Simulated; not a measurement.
# BAs: phonon dispersion

BAs, cubic, space group F4̄3m (No. 216), with a = 4.748 Å. The phonons were computed with LDA in Quantum ESPRESSO and phonopy by finite displacements in a 3 × 3 × 3 supercell (a plane-wave cutoff of 544 eV and 9 × 9 × 9 k-points for the unit cell), at the computed lattice constants. Acoustic and optical branches have colours of their own. The density of states is smoothed a little.

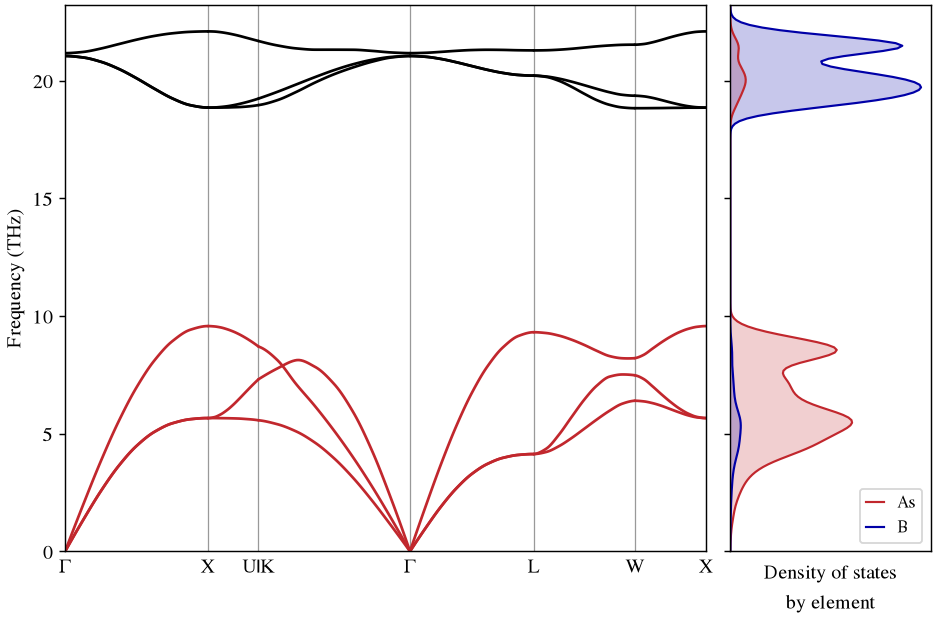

Six branches are drawn, three for each of the two atoms of the primitive cell. On the lines shown the spectrum ends at 22.09 THz, at X. A gap from 9.57 to 18.83 THz parts the acoustic from the optical branches. Under the gap As carries about 95 % of the kinetic energy, over it B carries about 95 %. With these modes the heat capacity at 300 K is 68 % of the Dulong–Petit value.

Wall times in the study that this comes from, which may hold more runs than are used here (LDA, BAs, cutoff 40 Ry), on shared hosts:

| program | run | atoms | k-mesh | supercell | hardware | wall time |
| --- | --- | --- | --- | --- | --- | --- |
| Quantum ESPRESSO's pw.x | SCF | 2 | 6×6×6 | – | 8 MPI ranks of Arm Neoverse N1 | 1.6 s |
| Quantum ESPRESSO's pw.x | cell relaxation | 2 | 10×10×10 | – | 8 MPI ranks of Arm Neoverse N1 | 8.4 s |
| Quantum ESPRESSO's pw.x | SCF | 2 | 12×12×12 | – | 8 MPI ranks of Arm Neoverse N1 | 3.1 s |
| Quantum ESPRESSO's ph.x | phonons by linear response | 2 | 12×12×12 | – | 8 MPI ranks of Arm Neoverse N1 | 28 s |
| Quantum ESPRESSO's pw.x | SCF | 54 in the unit cell | 3×3×3 | 3×3×3 | 4 MPI ranks of Arm Neoverse N1 | 22 min |

Each time is that of one step. Some steps read the files of earlier runs, which need not all be listed here.

[This study's Quantum ESPRESSO runs used version 7.5.]
